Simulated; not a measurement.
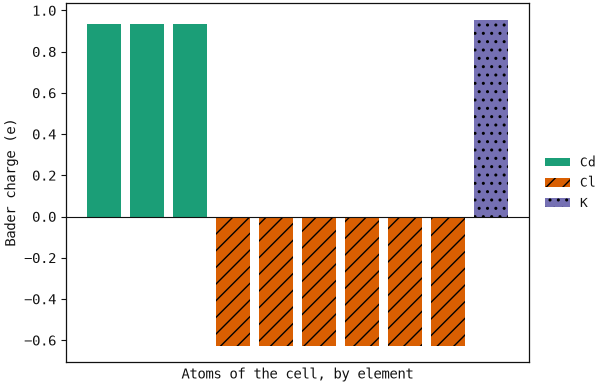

Bader charges of the atoms (positive: electrons lost).

Calculation on KCd₃Cl₆, space group Im-3m, 10 atoms in the cell.

Method: DFT PBE, scalar-relativistic, plane waves, PAW, no spin polarisation, 6×6×6 k mesh.

> Which way does charge flow, and how much?

The Bader charges are K +0.95 e, Cd +0.93 e and Cl −0.63 e. Summed over the cell, Cd gives up most (2.8 e) and Cl takes most (3.8 e).

The structure is an invented one, so it need not be a known or stable phase.

Run time: the PBE single point behind this (10 atoms in its input) took 3.7 min on one thread of Arm Neoverse V2, with a peak memory of 2 GiB. The host was shared, and the program was a development build.
